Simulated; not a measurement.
# ³⁹K MAS NMR of KSO₂F at two fields

KSO₂F, monoclinic, space group P2₁/m (No. 11). The field gradients at the nuclei come from a PBEsol calculation by the program. ³⁹K has spin 3/2. Drawn is its central transition under fast spinning, to second order in the quadrupolar coupling, with 3.8 ppm of broadening; dotted lines mark the isotropic shift.

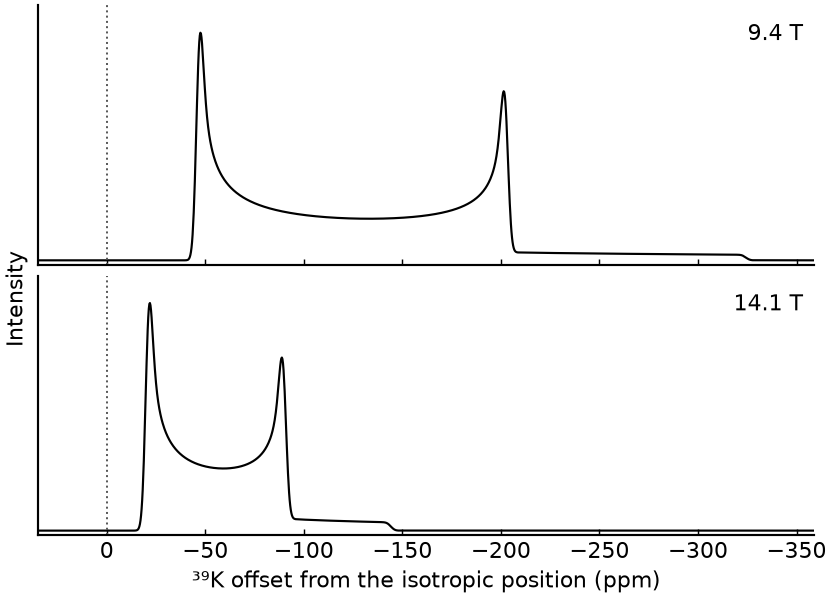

| site | neighbours | atoms in the computed cell | C_Q (MHz) | η |
| --- | --- | --- | --- | --- |
| K | three F and six O at 2.81 to 3.14 Å | 2 | 1.35 | 0.00 |

One site gives one such line: its steps and horns come from crystallites in all orientations, not from several sites. The second-order effect pulls the line to the right of its isotropic position, the centre of gravity of K by 129.7 ppm at 9.4 T and by 57.7 ppm at 14.1 T. In ppm it falls with the square of the field, so the line also narrows by the same factor, 2.2.

Run time: 1.3 s on 4 threads of Intel Xeon Platinum 8375C at 2.90GHz (Ice Lake), shared host (SCF and fields at the nuclei, PBEsol, KSO2F, 10 atoms, k-mesh 4×3×3, cutoff 420 eV).
